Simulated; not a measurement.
# Free energy of AlAs against volume

AlAs (space group F4̄3m, No. 216). Phonons at six volumes (PBE, Quantum ESPRESSO) give the vibrational free energy that is added to the static energy. Triangles mark the minima; the curves are shifted so that they don't overlap.

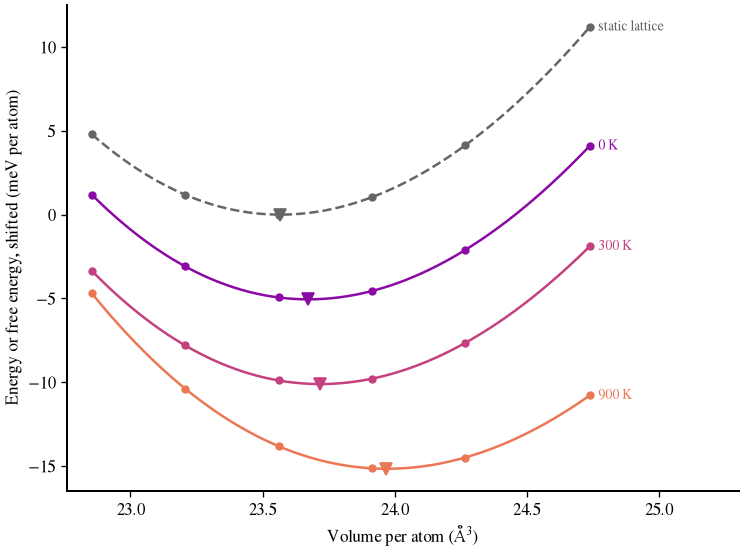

Zero-point vibrations alone move the best volume from 23.57 to 23.67 Å³ per atom, by 0.44 %. At 900 K the minimum lies at 23.97 Å³, 1.3 % above that at 0 K. Where phonons soften on expansion, a larger volume gains entropy, and with temperature that outweighs the elastic cost.

Unless a measurement is named, the values are calculated.

Measured cost of this study's runs, whether or not they are used above (PBE, AlAs, cutoff 40 Ry), on shared hosts:

| program | run | atoms | k-mesh | supercell | hardware | runs | wall time |
| --- | --- | --- | --- | --- | --- | --- | --- |
| Quantum ESPRESSO's pw.x | SCF | 2 | 6×6×6 | – | 4 MPI ranks of Intel Xeon 6975P-C (Granite Rapids) | 1 | 2.8 s |
| Quantum ESPRESSO's pw.x | cell relaxation | 2 | 8×8×8 | – | 4 MPI ranks of Intel Xeon 6975P-C (Granite Rapids) | 1 | 11 s |
| Quantum ESPRESSO's pw.x | SCF | 2 | 8×8×8 | – | 4 MPI ranks of Intel Xeon 6975P-C (Granite Rapids) | 6 | 3 to 4.1 s each |
| Quantum ESPRESSO's ph.x | phonons by linear response | 2 | 8×8×8 | – | 4 MPI ranks of Intel Xeon 6975P-C (Granite Rapids) | 6 | 20 to 22 s each |
| Quantum ESPRESSO's pw.x | SCF | 54 in the unit cell | 2×2×2 | 3×3×3 | 2 MPI ranks of Intel Xeon 6975P-C (Granite Rapids) | 7 | 16 to 19 min each |

Each time is that of one step. Some steps read the files of earlier runs, which need not all be listed here.

[This study's Quantum ESPRESSO runs used version 7.5.]
